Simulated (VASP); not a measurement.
# Which axis? Three views of CrB

CrB in the orthorhombic space group Cmcm; a = 3.233 Å, b = 7.849 Å and c = 2.911 Å. Cell and atoms were relaxed with LDA+U in VASP.

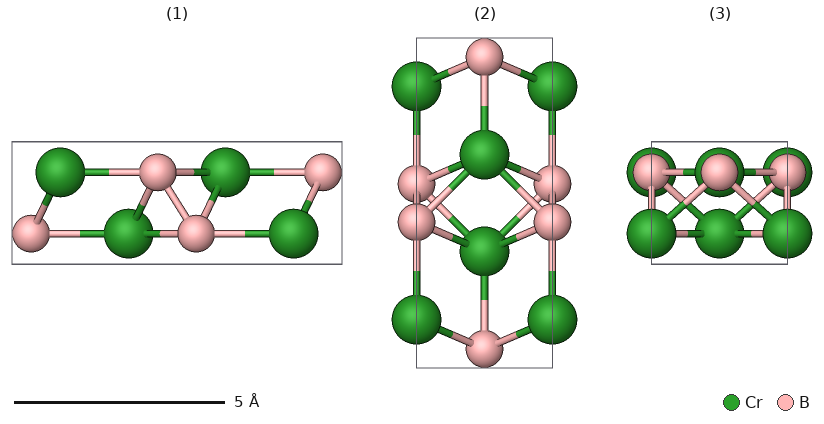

## Questions

1. Panel (1) looks down which axis?
2. Panel (2) looks down which axis?
3. Panel (3) looks down which axis?

## Answers

1. Down a: its outline is spanned by b and c (7.85 by 2.91 Å), which the scale bar confirms.
2. Down c: its outline is spanned by a and b (3.23 by 7.85 Å), which the scale bar confirms.
3. Down b: its outline is spanned by a and c (3.23 by 2.91 Å), which the scale bar confirms.

Atoms that lie behind one another merge in such a view: the 12 balls drawn show at 8 places down a, 6 places down b and 12 places down c.

The relaxed cell's volume is 8.0 % larger than the measured one.

Cost of the run (VASP, cell relaxation, LDA+U, spin-polarised, CrB, 4 atoms, k-mesh 10×10×9, cutoff 420 eV): 72 s of wall time on 8 MPI ranks of Intel Xeon 6975P-C (Granite Rapids), shared host.
